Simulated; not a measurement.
# MgO (Periclase, Fm-3m): zone-centre modes against carrier density, part 2 of 2

Aim: how far do free carriers move the optical modes of MgO (Periclase, Fm-3m)?

DFT LDA, scalar-relativistic, plane waves, PAW; PAW set soft_1.

So far. Step 3 (Tight relaxation): The forces vanish by symmetry and the pressure is -0.010 GPa, within the tolerances set. The cell now holds 9.00 Å³/atom. The relaxed cell has a = 4.161 Å (conventional setting).

The database entry behind the starting cell differs from later determinations by our own check (about 0.1 % long), so it need not match the best structure at ambient conditions.

## Step 4: Ground state of a member: no carriers

The cell of the neutral crystal is kept with no carriers. The bands are sampled on 36×36×36 points with Fermi-Dirac filling of 0.03 eV.

input.yaml reads:

```yaml
crystal:
  lattice:
    - [0.0, 2.080323002, 2.080323002]
    - [2.080323002, 0.0, 2.080323002]
    - [2.080323002, 2.080323002, 0.0]
  atoms:
    - { symbol: O, position: [0.5, 0.5, 0.5] }
    - { symbol: Mg, position: [0.0, 0.0, 0.0] }
kpoints:
  mp_grid: { grid: [36, 36, 36] }
hamiltonian:
  xc: lda
  pseudopotentials: { kind: paw, paw: { folder: soft_1 }, xc_functional: pbe }
scf:
  occupations: { method: fermi_dirac, width: 0.03 }
output:
  forces: true
  stress: true
  eigenvalues: true
```

On the command line:

```bash
dft run input.yaml --threads 8 --pin off --max-ram 16384MiB --backend cpu --events-out ev --progress --plain --runs-dir out
```

Numbers of over 12 decimals in the logs are rounded to 6 here.

Log:

```text
[...]
Crystal: 2 atoms, lattice volume = 18.006 Å³
Basis set: ecut = 420 eV, 339 PW (Γ)
Bands: 12, of which v1, the nominal top of the filled ones, is band 8 counted from 1 (7 counted from 0)
Symmetry: 48 space group operations
[...]
k-points: 1240 of 46656
[...]
SCF iter   1: F=—  HF=-2460.104853 eV  |F-HF|=—  |Δ(HF+E_count)|=         —  Δρ=6.81e-2  dr2=4.34e-1  ethr=3.10e-3  ⟨swp⟩=6.1  Hψ=91727  notcnv=0
[...]
SCF iter   6: F=-2460.062377 eV  HF=-2460.062377 eV  |F-HF|=4.61e-10  |Δ(HF+E_count)|=   1.66e-8  Δρ=2.45e-6  dr2=5.81e-10  ethr=1.62e-10  ⟨swp⟩=3.1  Hψ=58956  notcnv=0
SCF 1 converged in 6 iterations: F = -2460.062377 eV  dr2 = 5.81e-10
[...]
SCF converged after 6 iterations
Free energy (F): -2460.062377 eV
[...]
Internal energy: -2460.062377 eV  (E = F + TS)
E sigma→0 (E₀):  -2460.062377 eV
Fermi energy:    10.718286 eV
[...]
--- Stress (GPa, compression-positive) ---
       -0.008441       0.000000       0.000000
        0.000000      -0.008441      -0.000000
        0.000000      -0.000000      -0.008441
  P = ⅓ Tr σ = -0.0084 GPa (-0.084 kbar)
--- Band table (eV; the first three rows and the last of 1240) ---
  k-point 0: bands = [... 4 lower, -9.0479, 8.1453, 8.1453, 8.1453, 13.1742, 23.8869, 23.8869, 23.8869]
  k-point 1: bands = [... 4 lower, -9.0384, 8.0873, 8.1394, 8.1394, 13.2291, 23.7473, 23.9074, 23.9074]
  k-point 2: bands = [... 4 lower, -9.0099, 7.9212, 8.1223, 8.1223, 13.3853, 23.3930, 23.9679, 23.9679]
  k-point 1239: bands = [... 4 lower, -7.2430, 5.0450, 5.0450, 6.2762, 19.8489, 19.8489, 20.4674, 23.8944]
```

Wall time 3.6 s (8 threads of Arm Neoverse N1, shared host); peak memory 0.53 GiB; 24 s of CPU time.

The forces vanish by symmetry.

## Step 5: Modes of this member: no carriers

Phonons follow from the second derivative of the energy, found here by linear response.

The zone-centre modes follow for no carriers.

input.yaml: that of step 4 with these lines changed.

```diff
@@ -16,4 +16,4 @@
 output:
-  forces: true
-  stress: true
   eigenvalues: true
+phonons:
+  method: dfpt
```

Log:

```text
[...]
Crystal: 2 atoms, lattice volume = 18.006 Å³
Basis set: ecut = 420 eV, 339 PW (Γ), exchange–correlation on 40×40×40 points (8 copies of the dense FFT grid, shifted against one another)
Bands: 12, of which v1, the nominal top of the filled ones, is band 8 counted from 1 (7 counted from 0)
Symmetry: 48 space group operations
k-points: 3349 of 46656 (irreducible under 8 space group operations, time reversal used)
[...]
SCF iter   1: F=—  HF=-2460.104847 eV  |F-HF|=—  |Δ(HF+E_count)|=         —  Δρ=6.81e-2  dr2=4.34e-1  ethr=3.10e-3  ⟨swp⟩=6.1  Hψ=247597  notcnv=0
[...]
SCF iter   8: F=-2460.062378 eV  HF=-2460.062378 eV  |F-HF|=4.55e-13  |Δ(HF+E_count)|=  9.55e-12  Δρ=7.30e-8  dr2=5.14e-13  ethr=1.00e-12  ⟨swp⟩=5.2  Hψ=155234  notcnv=0
SCF 1 converged in 8 iterations: F = -2460.062378 eV  dr2 = 5.14e-13
[...]
DFPT response loops at Γ: preconditioner auto → none (the input reference at scf.mixing.eps_inf says where Resta's filter doesn't serve); β = 0.50; Broyden in place of MSR1
SCF converged after 8 iterations
Free energy (F): -2460.062378 eV
[...]
Internal energy: -2460.062378 eV  (E = F + TS)
E sigma→0 (E₀):  -2460.062378 eV
Fermi energy:    10.718302 eV
[...]
--- Band table (eV; the first three rows and the last of 3349) ---
  k-point 0: bands = [... 4 lower, -9.0479, 8.1453, 8.1453, 8.1453, 13.1742, 23.8869, 23.8869, 23.8869]
  k-point 1: bands = [... 4 lower, -9.0383, 8.0873, 8.1395, 8.1395, 13.2291, 23.7474, 23.9074, 23.9074]
  k-point 2: bands = [... 4 lower, -9.0099, 7.9212, 8.1223, 8.1223, 13.3853, 23.3930, 23.9679, 23.9679]
  k-point 3348: bands = [... 4 lower, -7.2430, 5.0450, 5.0450, 6.2762, 19.8489, 19.8489, 20.4674, 23.8945]
--- Phonons (Γ-DFPT): 2 representative perturbations + reference, on 3349 of 46656 k-points (Σ response iterations 6) ---
  k mesh reduced under 8 symmetry operations, with k and −k counted as one. Each operation leaves every solved perturbation unchanged. A smaller set is not used because it would not reduce the number of displacements times k-points to solve
  ASR residual: 3.515e-5 → 0.000e0 eV/Å²; symmetrization residual: 8.185e-7 eV/Å²
  ASR residual per site (eV/Å²): 3.51e-5 1.29e-5
  Γ frequencies (cm⁻¹): 0.00 0.00 0.00 407.07 407.07 407.07
  non-analytic LO–TO correction: not included (Born effective charges unavailable; polar crystals: no LO–TO splitting at Γ)
```

Run time: 46 s. Hardware: 8 threads; peak memory 2.1 GiB; 4.9 min of CPU time.

This step gave:

```yaml
sum_rule_residual_before_enforcement: 3.51e-5 eV/Å²
point_group: m-3m
highest_optical_mode_at_the_zone_centre_no_lo_to_term: 407.1 cm⁻¹
lowest_optical_zone_centre_mode: 407.1 cm⁻¹
```

Without the LO-TO term. Patterns of degenerate modes are one choice out of their space. Modes at Γ, with each element's share of the kinetic energy:

| mode | frequency (cm⁻¹) | symmetry | O % | Mg % |
| --- | --- | --- | --- | --- |
| 1 | 0.0 | acoustic | 40 | 60 |
| 2 | 0.0 | acoustic | 40 | 60 |
| 3 | 0.0 | acoustic | 40 | 60 |
| 4 | 407.1 | T1u | 60 | 40 |
| 5 | 407.1 | T1u | 60 | 40 |
| 6 | 407.1 | T1u | 60 | 40 |

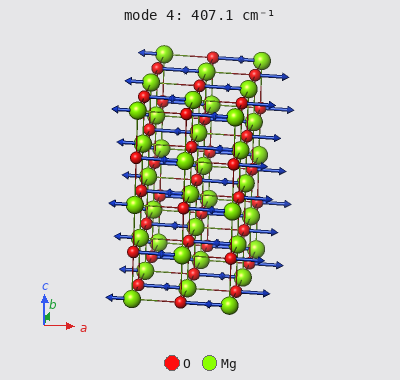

Displacement patterns of mode 4 at Γ; arrows are exaggerated. 1×2×2 conventional cells are drawn. Some periodic images of atoms are drawn too.

The optical mode without the LO-TO term lies at 407.1 cm⁻¹.

## Step 6: Ground state of a member: 15 × 10²⁰ holes per cm³

The cell of the neutral crystal is kept with 15 × 10²⁰ holes per cm³, balanced by a uniform background. The bands are sampled on 36×36×36 points with Fermi-Dirac filling of 0.03 eV.

input.yaml: that of step 5 with these lines changed.

```diff
@@ -8,2 +8,3 @@
     - { symbol: Mg, position: [0.0, 0.0, 0.0] }
+total_charge: 0.027009
 kpoints:
@@ -16,4 +17,4 @@
 output:
+  forces: true
+  stress: true
   eigenvalues: true
-phonons:
-  method: dfpt
```

Log:

```text
[...]
Crystal: 2 atoms, lattice volume = 18.006 Å³
Basis set: ecut = 420 eV, 339 PW (Γ)
Bands: 12, of which v1, the nominal top of the filled ones, is band 8 counted from 1 (7 counted from 0)
Symmetry: 48 space group operations
[...]
k-points: 1240 of 46656
[...]
--- Band table (eV; the first three rows and the last of 1240) ---
  k-point 0: bands = [... 4 lower, -9.0794, 8.1020, 8.1020, 8.1020, 13.1776, 23.9083, 23.9083, 23.9083]
  k-point 1: bands = [... 4 lower, -9.0699, 8.0446, 8.0962, 8.0962, 13.2319, 23.7689, 23.9288, 23.9288]
  k-point 2: bands = [... 4 lower, -9.0416, 7.8802, 8.0792, 8.0792, 13.3868, 23.4147, 23.9891, 23.9891]
  k-point 1239: bands = [... 4 lower, -7.2853, 5.0237, 5.0237, 6.2463, 19.8484, 19.8484, 20.4759, 23.9089]
[key lines of the parts left out:]
SCF converged after 6 iterations
Free energy (F): -2460.280846 eV
Fermi energy:    8.017186 eV
P = ⅓ Tr σ = 1.4924 GPa (14.924 kbar)
```

It took 3.8 s on 8 threads; peak memory 0.53 GiB.

The forces vanish by symmetry.

## Step 7: Zone-centre modes of the member: 15 × 10²⁰ holes per cm³

The zone-centre modes follow for 15 × 10²⁰ holes per cm³.

input.yaml: that of step 6 with these lines changed.

```diff
@@ -17,4 +17,4 @@
 output:
-  forces: true
-  stress: true
   eigenvalues: true
+phonons:
+  method: dfpt
```

Log:

```text
[...]
Crystal: 2 atoms, lattice volume = 18.006 Å³
Basis set: ecut = 420 eV, 339 PW (Γ), exchange–correlation on 40×40×40 points (8 copies of the dense FFT grid, shifted against one another)
Bands: 12, of which v1, the nominal top of the filled ones, is band 8 counted from 1 (7 counted from 0)
Symmetry: 48 space group operations
k-points: 3349 of 46656 (irreducible under 8 space group operations, time reversal used)
[...]
k-point 1: bands = [... 4 lower, -9.0700, 8.0446, 8.0961, 8.0961, 13.2319, 23.7689, 23.9288, 23.9288]
  k-point 2: bands = [... 4 lower, -9.0417, 7.8802, 8.0791, 8.0791, 13.3868, 23.4147, 23.9891, 23.9891]
  k-point 3348: bands = [... 4 lower, -7.2854, 5.0237, 5.0237, 6.2463, 19.8484, 19.8484, 20.4759, 23.9089]
[...]
ASR residual: 9.197e-6 → 0.000e0 eV/Å²; symmetrization residual: 8.793e-7 eV/Å²
  ASR residual per site (eV/Å²): 9.20e-6 4.43e-6
  Γ frequencies (cm⁻¹): 0.00 0.00 0.00 409.24 409.24 409.24
[...]
[key lines of the parts left out:]
SCF converged after 8 iterations
Free energy (F): -2460.280847 eV
Fermi energy:    8.017136 eV
```

It took 47 s on 8 threads; peak memory 2.1 GiB; 5 min of CPU time.

Numbers from this step:

- sum-rule residual before enforcement: 9.20e-6 eV/Å²
- highest optical mode at the zone centre (no LO-TO term): 409.2 cm⁻¹
- lowest optical zone-centre mode: 409.2 cm⁻¹

Without the LO-TO term. Patterns of degenerate modes are one choice out of their space. The modes at Γ (shares of kinetic energy by element, %):

| mode | frequency (cm⁻¹) | symmetry | O % | Mg % |
| --- | --- | --- | --- | --- |
| 1 | 0.0 | acoustic | 40 | 60 |
| 2 | 0.0 | acoustic | 40 | 60 |
| 3 | 0.0 | acoustic | 40 | 60 |
| 4 | 409.2 | T1u | 60 | 40 |
| 5 | 409.2 | T1u | 60 | 40 |
| 6 | 409.2 | T1u | 60 | 40 |

The optical mode without the LO-TO term lies at 409.2 cm⁻¹.

## Step 8: A check on a coarser mesh: 2 × 10²⁰ holes per cm³

To see what the mesh is worth, the run for 2 × 10²⁰ holes per cm³ is repeated on 29×29×29 points.

input.yaml: that of step 7 with these lines changed.

```diff
@@ -8,5 +8,5 @@
     - { symbol: Mg, position: [0.0, 0.0, 0.0] }
-total_charge: 0.027009
+total_charge: 0.003601
 kpoints:
-  mp_grid: { grid: [36, 36, 36] }
+  mp_grid: { grid: [29, 29, 29] }
 hamiltonian:
```

Log:

```text
[...]
Crystal: 2 atoms, lattice volume = 18.006 Å³
Basis set: ecut = 420 eV, 339 PW (Γ), exchange–correlation on 40×40×40 points (8 copies of the dense FFT grid, shifted against one another)
Bands: 12, of which v1, the nominal top of the filled ones, is band 8 counted from 1 (7 counted from 0)
Symmetry: 48 space group operations
k-points: 1800 of 24389 (irreducible under 8 space group operations, time reversal used)
[...]
k-point 1: bands = [... 4 lower, -9.0374, 8.0508, 8.1305, 8.1305, 13.2585, 23.6799, 23.9213, 23.9213]
  k-point 2: bands = [... 4 lower, -8.9938, 7.8026, 8.1043, 8.1043, 13.4911, 23.1824, 24.0131, 24.0131]
  k-point 1799: bands = [... 4 lower, -7.2510, 4.9551, 5.1211, 6.2919, 19.7372, 19.9342, 20.4705, 23.9383]
[...]
ASR residual: 4.871e-5 → 0.000e0 eV/Å²; symmetrization residual: 6.224e-7 eV/Å²
  ASR residual per site (eV/Å²): 4.87e-5 1.53e-5
  Γ frequencies (cm⁻¹): 0.00 0.00 0.00 407.37 407.37 407.37
[...]
[key lines of the parts left out:]
SCF converged after 8 iterations
Free energy (F): -2460.091864 eV
Fermi energy:    8.150235 eV
```

Wall time 25 s (8 threads); peak memory 1.2 GiB; 2.7 min of CPU time.

This step gave:

- sum-rule residual before enforcement: 4.87e-5 eV/Å²
- highest optical mode at the zone centre (no LO-TO term): 407.4 cm⁻¹
- lowest optical zone-centre mode: 407.4 cm⁻¹

The highest mode comes at 407.4 cm⁻¹, against 407.4 cm⁻¹ on 36×36×36 points.

## Step 9: A check on a coarser mesh: 10 × 10²⁰ holes per cm³

To see what the mesh is worth, the run for 10 × 10²⁰ holes per cm³ is repeated on 29×29×29 points.

input.yaml: that of step 8 with these lines changed.

```diff
@@ -8,3 +8,3 @@
     - { symbol: Mg, position: [0.0, 0.0, 0.0] }
-total_charge: 0.003601
+total_charge: 0.018006
 kpoints:
```

Log:

```text
[...]
Crystal: 2 atoms, lattice volume = 18.006 Å³
Basis set: ecut = 420 eV, 339 PW (Γ), exchange–correlation on 40×40×40 points (8 copies of the dense FFT grid, shifted against one another)
Bands: 12, of which v1, the nominal top of the filled ones, is band 8 counted from 1 (7 counted from 0)
Symmetry: 48 space group operations
k-points: 1800 of 24389 (irreducible under 8 space group operations, time reversal used)
[...]
k-point 1: bands = [... 4 lower, -9.0543, 8.0282, 8.1074, 8.1074, 13.2598, 23.6914, 23.9326, 23.9326]
  k-point 2: bands = [... 4 lower, -9.0108, 7.7813, 8.0813, 8.0813, 13.4915, 23.1939, 24.0244, 24.0244]
  k-point 1799: bands = [... 4 lower, -7.2736, 4.9440, 5.1095, 6.2759, 19.7375, 19.9333, 20.4751, 23.9459]
[...]
ASR residual: 3.350e-6 → 0.000e0 eV/Å²; symmetrization residual: 6.312e-7 eV/Å²
  ASR residual per site (eV/Å²): 3.35e-6 1.32e-6
  Γ frequencies (cm⁻¹): 0.00 0.00 0.00 408.54 408.54 408.54
[...]
[key lines of the parts left out:]
SCF converged after 8 iterations
Free energy (F): -2460.208502 eV
Fermi energy:    8.056655 eV
```

The job ended after 25 s (8 threads; peak memory 1.2 GiB; 2.7 min of CPU time).

This step gave:

- sum-rule residual before enforcement: 3.35e-6 eV/Å²
- highest optical mode at the zone centre (no LO-TO term): 408.5 cm⁻¹
- lowest optical zone-centre mode: 408.5 cm⁻¹

The highest mode comes at 408.5 cm⁻¹, against 408.5 cm⁻¹ on 36×36×36 points.

## Step 10: The series together

The members are set side by side, also those not shown above.

Electrons count positive and holes negative; without the LO-TO term; modes are tracked from the neutral crystal by their patterns, and those within 0.3 cm⁻¹ of each other stand once; the cell of the neutral crystal is kept and the atoms are relaxed where symmetry leaves them free; all runs use 36×36×36 k points and Fermi-Dirac smearing of 0.03 eV. Optical modes along the series:

| carriers (10²⁰ cm⁻³) | mode 4 T1u (cm⁻¹) |
| --- | --- |
| -15 | 409.2 |
| -10 | 408.5 |
| -6 | 408 |
| -4 | 407.7 |
| -2 | 407.4 |
| -1 | 407.2 |
| 0 | 407.1 |

## Step 11: Results

| Item | Value |
| --- | --- |
| members | 7 |
| mode | mode 4 T1u |
| its frequency without carriers | 407.07 cm⁻¹ |
| its frequency at -15 × 10²⁰ cm⁻³ | 409.24 cm⁻¹ |

**Reading.** At 15 × 10²⁰ holes per cm³ the optical mode has moved by +2.17 cm⁻¹ from 407.07 cm⁻¹. At 2 and 10 × 10²⁰ cm⁻³ the coarser mesh moves the optical modes by up to 0.01 cm⁻¹, a measure of the error left by the mesh there. The response is adiabatic: the carriers follow the ions at once. Where they cannot, as for a zone-centre mode faster than their scattering, measured shifts differ, and line shapes are not given here. The background stands for dopants without their size, scattering or local bonds, and the cell is that of the neutral crystal, although carriers also change the volume at rest, which would shift the modes as well. In a polar crystal the carriers also screen the field of the longitudinal modes, often the largest effect; only modes without that field are treated here. These are harmonic frequencies of a static lattice, with warm electrons: anharmonic shifts, linewidths and thermal expansion are left out. The PAW files were made for PBE; the program adapts parts of them to the functional of the run, but their partial waves stay those of PBE, an approximation that was not tested in this session. Only the zone centre was solved, so an instability at another wavevector cannot show here.

[Logs are printed without paths, hosts, clocks, repeated set-up lines and the standing remarks that a program may print on its own settings, such as how far it seeks lower states.]

[Hosts, paths, dates, database ids (printed as entryN), source tags and the programs' standing remarks are cut or masked in the printed files.]
